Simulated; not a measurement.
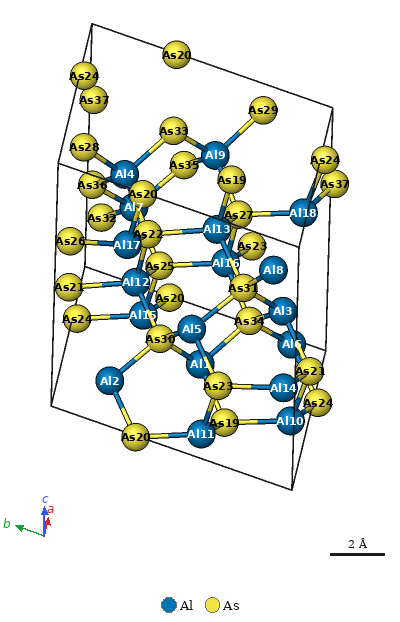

*The structure as given in the input (ball-and-stick view of the cell of the calculation, seen at an oblique angle; atoms are numbered from 1 in the order of the input). An atom can appear more than once, as a periodic image.*

## Run report: Al₁₈As₁₉ (charge +3), geometry relaxation (part 1 of 4)

The run: geometry relaxation of Al₁₈As₁₉ (defect cell, 37 atoms in the cell, total charge +3). Method and program: DFT PBE, scalar-relativistic, plane waves, PAW, no spin polarisation.

The structure derives from a Materials Project entry. It belongs to a series of runs on one base structure; here: As interstitial, charge +3, atoms relaxed at the host's cell. Figures and captions count atoms from 1; the log counts them from 0 in places.

## Input file
```yaml
crystal:
  lattice:
    - [0.0, -7.0003498325, -6.6411715134]
    - [-6.0624807904, 3.5001749163, -6.6411715134]
    - [6.0624807904, 3.5001749163, -6.6411715134]
  atoms:
    - { symbol: Al, position: [0.4354537245, 0.4450980836, 0.1143156975] }
    - { symbol: Al, position: [0.1037641329, 0.7742399712, 0.1229224926] }
    - { symbol: Al, position: [0.4417094735, 0.1128622224, 0.4442327261] }
    - { symbol: Al, position: [0.4303632359, 0.7780488588, 0.7835803929] }
    - { symbol: Al, position: [0.099461978, 0.4432972266, 0.4527528432] }
    - { symbol: Al, position: [0.7706802342, 0.1124446496, 0.1193574707] }
    - { symbol: Al, position: [0.769675488, 0.7774177297, 0.4530879829] }
    - { symbol: Al, position: [0.0940517217, 0.1137223463, 0.8129796659] }
    - { symbol: Al, position: [0.762046716, 0.4481445779, 0.785407763] }
    - { symbol: Al, position: [0.3925554661, 0.0621011556, 0.0383214071] }
    - { symbol: Al, position: [0.0456353892, 0.3845477813, 0.0719423255] }
    - { symbol: Al, position: [0.3882273774, 0.7146078939, 0.3853606722] }
    - { symbol: Al, position: [0.3719394232, 0.3846003281, 0.7271333107] }
    - { symbol: Al, position: [0.0656683429, 0.0547963411, 0.3647766182] }
    - { symbol: Al, position: [0.713934726, 0.7189492055, 0.0611492749] }
    - { symbol: Al, position: [0.7134785552, 0.3871445031, 0.3920362149] }
    - { symbol: Al, position: [0.0329315841, 0.7098490414, 0.7462884808] }
    - { symbol: Al, position: [0.6856591231, 0.0697820749, 0.7247074775] }
    - { symbol: As, position: [0.3080188709, 0.3228427772, 0.9897787575] }
    - { symbol: As, position: [0.9770648573, 0.6457348908, 1.0080322892] }
    - { symbol: As, position: [0.338131719, 0.9817167183, 0.3015758467] }
    - { symbol: As, position: [0.3020070232, 0.6593063282, 0.6523815479] }
    - { symbol: As, position: [0.9776918001, 0.3131041758, 0.3341866604] }
    - { symbol: As, position: [0.6552288137, 0.9836886978, 0.989359629] }
    - { symbol: As, position: [0.6507427185, 0.6506618667, 0.3250366538] }
    - { symbol: As, position: [1.1878894418, 0.9636975294, 0.5833444908] }
    - { symbol: As, position: [0.6356002974, 0.330054822, 0.6553208702] }
    - { symbol: As, position: [0.2563602361, 0.9270999737, 0.9434712991] }
    - { symbol: As, position: [0.9127505085, 0.2752350307, 0.9444259445] }
    - { symbol: As, position: [0.2550627149, 0.5910350169, 0.2722051004] }
    - { symbol: As, position: [0.2459919771, 0.2537545757, 0.6035826564] }
    - { symbol: As, position: [0.9222210791, 0.9281566948, 0.2714327443] }
    - { symbol: As, position: [0.5839147347, 0.6008647274, 0.9359512264] }
    - { symbol: As, position: [0.5886630235, 0.2667513082, 0.2663946181] }
    - { symbol: As, position: [0.9186727446, 0.594986079, 0.6049619982] }
    - { symbol: As, position: [0.5830350279, 0.9282215493, 0.6012138504] }
    - { symbol: As, position: [0.9398999743, 0.9758962271, 0.7294409875] }
  host:
    lattice:
      - [4.0416538602, 0.0, 0.0]
      - [-2.0208269301, 3.5001749163, 0.0]
      - [0.0, 0.0, 6.6411715134]
    atoms:
      - { symbol: Al, position: [0.3333333333, 0.6666666667, 0.0006951204] }
      - { symbol: Al, position: [0.6666666667, 0.3333333333, 0.5006951204] }
      - { symbol: As, position: [0.3333333333, 0.6666666667, 0.3753048796] }
      - { symbol: As, position: [0.6666666667, 0.3333333333, 0.8753048796] }
total_charge: 3
basis:
  ecutwfc: 420
  xc_grid: 2
kpoints:
  mp_grid: { grid: [2, 2, 2], shift: [0.5, 0.5, 0.5] }
hamiltonian:
  xc: pbe
scf:
  occupations: { method: gaussian, width: 0.01 }
output:
  forces: true
  stress: false
  eigenvalues: true
  charged_corrections:
    defect_position: [0.85714286, 0.85714286, 0.85714286]
    epsilon: [[11.2462, 0.0, 0.0], [0.0, 11.2462, 0.0], [0.0, 0.0, 12.0316]]
  write_density: true
  write_potential: true
  elf: true
  volumetric_format: npy
relax:
  adjacent_minimum: "off"
  f_tol: 0.025
  max_steps: 45
```

Run on 4 threads of Intel Xeon @ 2.50GHz (Skylake/Cascade Lake), 32 GiB of memory available, shared host.

Command:
```bash
dft run input.yaml --threads 4 --pin off --max-ram 10240MiB --backend cpu --events-out ev --progress --plain --runs-dir out
```

## Log
```
Engine: dft, x86_64-unknown-linux-gnu
Pseudopotentials: kind: paw
Pseudopotential: Al, paw, valence charge 3, recommended cutoff 420 eV (normal), Al.paw
Pseudopotential: As, paw, valence charge 15, recommended cutoff 420 eV (normal), As.paw
Functional definition: PBE
  parameter kappa = 0.804
  parameter beta = 0.06672455060314922
  exchange = pbe_x(kappa = kappa, mu = beta*pi^2/3)
  correlation = pbe_c(beta = beta)
Crystal: 37 atoms, lattice volume = 845.544 Å³
Basis set: ecut = 420 eV, 16469 PW (Γ), exchange–correlation on 144×144×144 points (8 copies of the dense FFT grid, shifted against one another)
Bands: 205, of which v1, the nominal top of the filled ones, is band 168 counted from 1 (167 counted from 0)
Symmetry: 1 space group operations
Space group: P1 (ITA 1), of the structure as read, at distance tolerance 9.5e-5 Å
k-points: 4 of 8 (time reversal used)
Non-local potential: Al, projectors of the file, l = 0: 2, l = 1: 2, l = 2: 1
Non-local potential: As, projectors of the file, l = 0: 2, l = 1: 2, l = 2: 3, l = 3: 1
PAW form: soft (Blöchl's): semilocal exchange-correlation on the pseudo side does not see the compensation charge
PAW one-centre angular grid: Al, 110 points (default); XC on 64 Gauss nodes
PAW one-centre angular grid: As, 590 points (default); XC on 64 Gauss nodes
Initial density: superposition of atomic densities (neutral atoms scaled as one to the charged cell's electrons: chi_scale 0, normalization atom), corrected by the library's trained network
Initial wavefunctions: pseudopotential atomic-orbital guess
Functional: x = pbe(κ = 0.804, μ = 0.2195149727645171), c = pbe(β = 0.06672455060314922)
SCF iter   1: F=—  HF=-101978.010007 eV  |F-HF|=—  |Δ(HF+E_count)|=         —  Δρ=1.94e-2  dr2=5.10e0  ethr=1.77e-3  ⟨swp⟩=6.0  Hψ=3131  notcnv=0  defer=58
preconditioner: auto → Resta (q_TF=auto, 2.339 Å⁻¹)  ε∞=4.5  [insulator: Δε(μ)=0.426 eV  Ē_g=8.306 eV  σ=0.010 eV  W_gap=1.00  n_scr=196 (ndim 8)  ℏωp=15.4 eV  f_vac=0.018  D(μ)=0.00/eV (n_scr^D=0)  ε∞_Penn≈4.5]
SCF iter   2: F=—  HF=-101976.373099 eV  |F-HF|=—  |Δ(HF+E_count)|=    1.64e0  Δρ=9.31e-3  dr2=8.22e-1  ethr=1.52e-3  ⟨swp⟩=3.0  Hψ=1576  notcnv=0  defer=128
SCF iter   3: F=—  HF=-101975.969525 eV  |F-HF|=—  |Δ(HF+E_count)|=   4.04e-1  Δρ=3.39e-3  dr2=8.22e-2  ethr=2.45e-4  ⟨swp⟩=4.0  Hψ=1399  notcnv=0  defer=128
SCF iter   4: F=—  HF=-101975.933354 eV  |F-HF|=—  |Δ(HF+E_count)|=   3.62e-2  Δρ=9.20e-4  dr2=9.18e-3  ethr=2.45e-5  ⟨swp⟩=3.2  Hψ=1405  notcnv=0  defer=128
SCF iter   5: F=—  HF=-101975.932548 eV  |F-HF|=—  |Δ(HF+E_count)|=   8.05e-4  Δρ=3.98e-4  dr2=3.98e-3  ethr=2.73e-6  ⟨swp⟩=2.0  Hψ=1492  notcnv=0  defer=128
SCF iter   6: F=—  HF=-101975.932499 eV  |F-HF|=—  |Δ(HF+E_count)|=   4.89e-5  Δρ=1.41e-4  dr2=7.18e-4  ethr=1.18e-6  ⟨swp⟩=2.0  Hψ=1359  notcnv=0  defer=128
SCF iter   7: F=—  HF=-101975.932522 eV  |F-HF|=—  |Δ(HF+E_count)|=   2.30e-5  Δρ=5.63e-5  dr2=5.81e-5  ethr=2.14e-7  ⟨swp⟩=2.0  Hψ=1352  notcnv=0  defer=128
SCF iter   8: F=-101975.932563 eV  HF=-101975.932562 eV  |F-HF|=1.31e-6  |Δ(HF+E_count)|=   3.95e-5  Δρ=2.76e-5  dr2=1.44e-5  ethr=4.65e-9  ⟨swp⟩=18.8  Hψ=9922  notcnv=0
SCF 1 converged in 8 iterations: F = -101975.932563 eV  dr2 = 1.44e-5
  greatest PAW one-centre occupation: 0.999 electrons in one spin orbital (limit 2), on the As atom at site 25 (counted from 0), in its partial waves of l = 2
relax step   1: F+E_penalty+E_count = -101975.93256316 eV  Δ(F+E_penalty+E_count) = +0.000e0 eV  max|allowed force component| = 5.492e-1 eV/Å  Δτ_max = 0.0000 Å  (8 SCF iters, dr2 threshold 1.56e-5 eV, accepted)
Initial density: handed on by an earlier stage of this run
Initial wavefunctions: those handed on with the density
iter 1 solved again at ethr=7.00e-5 eV; its pass at ethr=3.10e-3 eV (dr2=2.35e-1 eV) is discarded
SCF iter   1: F=—  HF=-101976.235599 eV  |F-HF|=—  |Δ(HF+E_count)|=         —  Δρ=4.95e-3  dr2=2.27e-1  ethr=7.00e-5  ⟨swp⟩=1.0  Hψ=2508  notcnv=0  defer=124
preconditioner: auto → Resta (q_TF=auto, 2.339 Å⁻¹)  ε∞=4.5  [insulator: Δε(μ)=0.439 eV  Ē_g=8.206 eV  σ=0.010 eV  W_gap=1.00  n_scr=196 (ndim 8)  ℏωp=15.4 eV  f_vac=0.023  D(μ)=0.00/eV (n_scr^D=0)  ε∞_Penn≈4.5]
SCF iter   2: F=—  HF=-101976.190007 eV  |F-HF|=—  |Δ(HF+E_count)|=   4.56e-2  Δρ=2.41e-3  dr2=3.72e-2  ethr=6.75e-5  ⟨swp⟩=3.2  Hψ=992  notcnv=0  defer=124
SCF iter   3: F=—  HF=-101976.183685 eV  |F-HF|=—  |Δ(HF+E_count)|=   6.32e-3  Δρ=5.30e-4  dr2=2.87e-3  ethr=1.11e-5  ⟨swp⟩=3.2  Hψ=1408  notcnv=0  defer=125
SCF iter   4: F=—  HF=-101976.183961 eV  |F-HF|=—  |Δ(HF+E_count)|=   2.76e-4  Δρ=1.86e-4  dr2=3.68e-4  ethr=8.53e-7  ⟨swp⟩=2.0  Hψ=1509  notcnv=0  defer=127
SCF iter   5: F=—  HF=-101976.183970 eV  |F-HF|=—  |Δ(HF+E_count)|=   9.03e-6  Δρ=5.11e-5  dr2=3.63e-5  ethr=1.10e-7  ⟨swp⟩=2.0  Hψ=1365  notcnv=0  defer=127
SCF iter   6: F=-101976.183974 eV  HF=-101976.183973 eV  |F-HF|=7.22e-7  |Δ(HF+E_count)|=   3.54e-6  Δρ=1.75e-5  dr2=4.82e-6  ethr=5.61e-9  ⟨swp⟩=17.0  Hψ=8996  notcnv=0
SCF 2 converged in 6 iterations: F = -101976.183974 eV  dr2 = 4.82e-6
relax step   2: F+E_penalty+E_count = -101976.18397379 eV  Δ(F+E_penalty+E_count) = -2.514e-1 eV  max|allowed force component| = 4.805e-1 eV/Å  Δτ_max = 0.1337 Å  (6 SCF iters, dr2 threshold 1.89e-5 eV, accepted)
SCF iter   1: F=—  HF=-101976.437572 eV  |F-HF|=—  |Δ(HF+E_count)|=         —  Δρ=5.62e-3  dr2=1.96e-1  ethr=8.98e-4  ⟨swp⟩=3.5  Hψ=1564  notcnv=0  defer=126
preconditioner: auto → Resta (q_TF=auto, 2.339 Å⁻¹)  ε∞=4.5  [insulator: Δε(μ)=0.663 eV  Ē_g=8.211 eV  σ=0.010 eV  W_gap=1.00  n_scr=196 (ndim 8)  ℏωp=15.4 eV  f_vac=0.024  D(μ)=0.00/eV (n_scr^D=0)  ε∞_Penn≈4.5]
SCF iter   2: F=—  HF=-101976.392900 eV  |F-HF|=—  |Δ(HF+E_count)|=   4.47e-2  Δρ=2.74e-3  dr2=3.92e-2  ethr=5.84e-5  ⟨swp⟩=3.0  Hψ=1631  notcnv=0  defer=126
SCF iter   3: F=—  HF=-101976.387207 eV  |F-HF|=—  |Δ(HF+E_count)|=   5.69e-3  Δρ=5.53e-4  dr2=4.46e-3  ethr=1.17e-5  ⟨swp⟩=3.0  Hψ=1410  notcnv=0  defer=126
SCF iter   4: F=—  HF=-101976.387151 eV  |F-HF|=—  |Δ(HF+E_count)|=   5.65e-5  Δρ=2.36e-4  dr2=4.51e-4  ethr=1.33e-6  ⟨swp⟩=2.8  Hψ=1395  notcnv=0  defer=126
SCF iter   5: F=—  HF=-101976.387256 eV  |F-HF|=—  |Δ(HF+E_count)|=   1.05e-4  Δρ=4.93e-5  dr2=4.16e-5  ethr=1.34e-7  ⟨swp⟩=2.0  Hψ=1396  notcnv=0  defer=126
SCF iter   6: F=-101976.387250 eV  HF=-101976.387249 eV  |F-HF|=1.09e-6  |Δ(HF+E_count)|=   7.09e-6  Δρ=2.11e-5  dr2=6.55e-6  ethr=4.29e-9  ⟨swp⟩=17.5  Hψ=8741  notcnv=0
SCF 3 converged in 6 iterations: F = -101976.387250 eV  dr2 = 6.55e-6
relax step   3: F+E_penalty+E_count = -101976.38725000 eV  Δ(F+E_penalty+E_count) = -2.033e-1 eV  max|allowed force component| = 3.426e-1 eV/Å  Δτ_max = 0.1956 Å  (6 SCF iters, dr2 threshold 1.44e-5 eV, accepted)
SCF iter   1: F=—  HF=-101976.620171 eV  |F-HF|=—  |Δ(HF+E_count)|=         —  Δρ=5.28e-3  dr2=2.16e-1  ethr=5.49e-4  ⟨swp⟩=4.0  Hψ=1925  notcnv=0  defer=129
preconditioner: auto → Resta (q_TF=auto, 2.339 Å⁻¹)  ε∞=4.5  [insulator: Δε(μ)=0.622 eV  Ē_g=8.219 eV  σ=0.010 eV  W_gap=1.00  n_scr=196 (ndim 8)  ℏωp=15.4 eV  f_vac=0.025  D(μ)=0.00/eV (n_scr^D=0)  ε∞_Penn≈4.5]
SCF iter   2: F=—  HF=-101976.570068 eV  |F-HF|=—  |Δ(HF+E_count)|=   5.01e-2  Δρ=2.56e-3  dr2=4.03e-2  ethr=6.44e-5  ⟨swp⟩=3.0  Hψ=1626  notcnv=0  defer=129
SCF iter   3: F=—  HF=-101976.564243 eV  |F-HF|=—  |Δ(HF+E_count)|=   5.82e-3  Δρ=4.59e-4  dr2=2.25e-3  ethr=1.20e-5  ⟨swp⟩=3.0  Hψ=1393  notcnv=0  defer=129
SCF iter   4: F=—  HF=-101976.564238 eV  |F-HF|=—  |Δ(HF+E_count)|=   5.33e-6  Δρ=1.94e-4  dr2=3.42e-4  ethr=6.70e-7  ⟨swp⟩=2.0  Hψ=1414  notcnv=0  defer=129
SCF iter   5: F=-101976.564297 eV  HF=-101976.564294 eV  |F-HF|=2.18e-6  |Δ(HF+E_count)|=   5.65e-5  Δρ=6.06e-5  dr2=4.21e-5  ethr=1.78e-8  ⟨swp⟩=16.0  Hψ=7089  notcnv=0
SCF 4 converged in 5 iterations: F = -101976.564297 eV  dr2 = 4.21e-5
relax step   4: F+E_penalty+E_count = -101976.56429665 eV  Δ(F+E_penalty+E_count) = -1.770e-1 eV  max|allowed force component| = 2.260e-1 eV/Å  Δτ_max = 0.1954 Å  (5 SCF iters, dr2 threshold 5.97e-5 eV, accepted)
SCF iter   1: F=—  HF=-101976.723841 eV  |F-HF|=—  |Δ(HF+E_count)|=         —  Δρ=6.33e-3  dr2=3.26e-1  ethr=9.73e-4  ⟨swp⟩=4.0  Hψ=1589  notcnv=0  defer=108
preconditioner: auto → Resta (q_TF=auto, 2.339 Å⁻¹)  ε∞=4.5  [insulator: Δε(μ)=0.606 eV  Ē_g=8.223 eV  σ=0.010 eV  W_gap=1.00  n_scr=196 (ndim 8)  ℏωp=15.4 eV  f_vac=0.026  D(μ)=0.00/eV (n_scr^D=0)  ε∞_Penn≈4.5]
SCF iter   2: F=—  HF=-101976.654018 eV  |F-HF|=—  |Δ(HF+E_count)|=   6.98e-2  Δρ=3.16e-3  dr2=6.33e-2  ethr=9.70e-5  ⟨swp⟩=3.0  Hψ=1628  notcnv=0  defer=129
SCF iter   3: F=—  HF=-101976.644455 eV  |F-HF|=—  |Δ(HF+E_count)|=   9.56e-3  Δρ=5.18e-4  dr2=2.26e-3  ethr=1.88e-5  ⟨swp⟩=3.2  Hψ=1394  notcnv=0  defer=129
SCF iter   4: F=—  HF=-101976.644839 eV  |F-HF|=—  |Δ(HF+E_count)|=   3.84e-4  Δρ=1.96e-4  dr2=4.09e-4  ethr=6.71e-7  ⟨swp⟩=2.0  Hψ=1414  notcnv=0  defer=129
SCF iter   5: F=—  HF=-101976.644837 eV  |F-HF|=—  |Δ(HF+E_count)|=   2.04e-6  Δρ=5.72e-5  dr2=3.79e-5  ethr=1.22e-7  ⟨swp⟩=2.0  Hψ=1363  notcnv=0  defer=129
SCF iter   6: F=-101976.644860 eV  HF=-101976.644857 eV  |F-HF|=3.27e-6  |Δ(HF+E_count)|=   1.96e-5  Δρ=1.79e-5  dr2=4.68e-6  ethr=6.61e-9  ⟨swp⟩=18.0  Hψ=8977  notcnv=0
SCF 5 converged in 6 iterations: F = -101976.644860 eV  dr2 = 4.68e-6
relax step   5: F+E_penalty+E_count = -101976.64486034 eV  Δ(F+E_penalty+E_count) = -8.056e-2 eV  max|allowed force component| = 6.000e-1 eV/Å  Δτ_max = 0.1972 Å  (6 SCF iters, dr2 threshold 2.22e-5 eV, accepted)
SCF iter   1: F=—  HF=-101976.742636 eV  |F-HF|=—  |Δ(HF+E_count)|=         —  Δρ=5.00e-3  dr2=1.95e-1  ethr=7.78e-4  ⟨swp⟩=3.8  Hψ=1559  notcnv=0  defer=129
preconditioner: auto → Resta (q_TF=auto, 2.339 Å⁻¹)  ε∞=4.5  [insulator: Δε(μ)=0.679 eV  Ē_g=8.213 eV  σ=0.010 eV  W_gap=1.00  n_scr=196 (ndim 8)  ℏωp=15.4 eV  f_vac=0.026  D(μ)=0.00/eV (n_scr^D=0)  ε∞_Penn≈4.5]
SCF iter   2: F=—  HF=-101976.706910 eV  |F-HF|=—  |Δ(HF+E_count)|=   3.57e-2  Δρ=2.55e-3  dr2=3.60e-2  ethr=5.81e-5  ⟨swp⟩=3.0  Hψ=987  notcnv=0  defer=129
SCF iter   3: F=—  HF=-101976.703349 eV  |F-HF|=—  |Δ(HF+E_count)|=   3.56e-3  Δρ=5.04e-4  dr2=2.06e-3  ethr=1.07e-5  ⟨swp⟩=3.0  Hψ=1401  notcnv=0  defer=129
SCF iter   4: F=—  HF=-101976.703432 eV  |F-HF|=—  |Δ(HF+E_count)|=   8.30e-5  Δρ=1.58e-4  dr2=2.70e-4  ethr=6.14e-7  ⟨swp⟩=2.0  Hψ=1381  notcnv=0  defer=129
SCF iter   5: F=-101976.703439 eV  HF=-101976.703434 eV  |F-HF|=5.10e-6  |Δ(HF+E_count)|=   2.14e-6  Δρ=4.82e-5  dr2=2.51e-5  ethr=2.98e-8  ⟨swp⟩=15.8  Hψ=6875  notcnv=0
SCF 6 converged in 5 iterations: F = -101976.703439 eV  dr2 = 2.51e-5
relax step   6: F+E_penalty+E_count = -101976.70343896 eV  Δ(F+E_penalty+E_count) = -5.858e-2 eV  max|allowed force component| = 1.416e-1 eV/Å  Δτ_max = 0.1951 Å  (5 SCF iters, dr2 threshold 1.00e-4 eV, accepted)
SCF iter   1: F=—  HF=-101976.715440 eV  |F-HF|=—  |Δ(HF+E_count)|=         —  Δρ=2.21e-3  dr2=3.20e-2  ethr=1.14e-4  ⟨swp⟩=3.0  Hψ=1306  notcnv=0  defer=129
preconditioner: auto → Resta (q_TF=auto, 2.339 Å⁻¹)  ε∞=4.5  [insulator: Δε(μ)=0.641 eV  Ē_g=8.222 eV  σ=0.010 eV  W_gap=1.00  n_scr=196 (ndim 8)  ℏωp=15.4 eV  f_vac=0.026  D(μ)=0.00/eV (n_scr^D=0)  ε∞_Penn≈4.5]
SCF iter   2: F=—  HF=-101976.710157 eV  |F-HF|=—  |Δ(HF+E_count)|=   5.28e-3  Δρ=1.13e-3  dr2=7.60e-3  ethr=9.52e-6  ⟨swp⟩=3.0  Hψ=972  notcnv=0  defer=129
SCF iter   3: F=—  HF=-101976.709409 eV  |F-HF|=—  |Δ(HF+E_count)|=   7.48e-4  Δρ=1.78e-4  dr2=3.23e-4  ethr=2.26e-6  ⟨swp⟩=2.2  Hψ=1383  notcnv=0  defer=129
SCF iter   4: F=—  HF=-101976.709653 eV  |F-HF|=—  |Δ(HF+E_count)|=   2.44e-4  Δρ=5.52e-5  dr2=5.54e-5  ethr=9.62e-8  ⟨swp⟩=2.0  Hψ=1363  notcnv=0  defer=129
SCF iter   5: F=—  HF=-101976.709637 eV  |F-HF|=—  |Δ(HF+E_count)|=   1.60e-5  Δρ=2.05e-5  dr2=5.43e-6  ethr=1.65e-8  ⟨swp⟩=2.0  Hψ=1363  notcnv=0  defer=129
SCF iter   6: F=-101976.709641 eV  HF=-101976.709640 eV  |F-HF|=7.44e-7  |Δ(HF+E_count)|=   2.90e-6  Δρ=7.70e-6  dr2=8.36e-7  ethr=3.73e-10  ⟨swp⟩=16.5  Hψ=7192  notcnv=0
SCF 7 converged in 6 iterations: F = -101976.709641 eV  dr2 = 8.36e-7
```

The PBE relaxation behind this (37 atoms in its input) took 3.7 min of wall time on 4 threads of Intel Xeon Platinum 8259CL (Skylake/Cascade Lake). The machine was shared, so the time is rough. The program was a development build.
